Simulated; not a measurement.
# How much light does one layer of ZnBr₂ absorb?

A sheet of ZnBr₂, a = 3.912 Å in the plane. Its cell was built from a single layer of ZnCl₂, with all Cl replaced by Br. The response was computed with PBE, from independent transitions between the bands, on a mesh of 10 × 10 × 1 k-points, with Gaussian lines of 0.25 eV full width. The curve is for a free sheet in a vacuum, with light falling on it at a right angle.

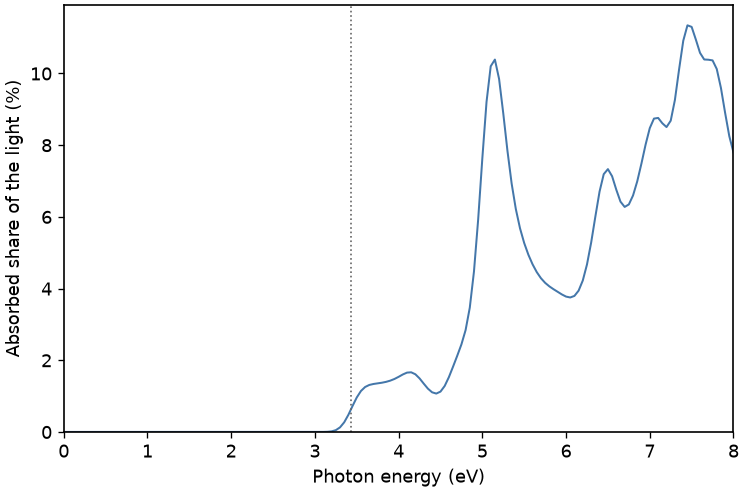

The dotted line marks the smallest vertical gap on the mesh, 3.44 eV. In the range drawn absorption is strongest at 7.5 eV, where the sheet takes up 11.3 % of the light. The first maximum lies at 4.1 eV with 1.7 %.

Small bumps, above all near the onset, can be left over from the k-mesh. The attraction between electron and hole, which binds excitons especially strongly in sheets, is left out. Local fields are left out too. PBE as a rule gives too small a gap, which the missing attraction, strong in sheets, offsets in part. Whether the sheet is stable in this form isn't tested.

Measured cost: 25 s on 4 threads of Arm Neoverse V1, shared host (SCF and optical response, PBE, ZnBr2, 3 atoms, k-mesh 6×6×1, cutoff 420 eV, dense mesh 10×10×1).
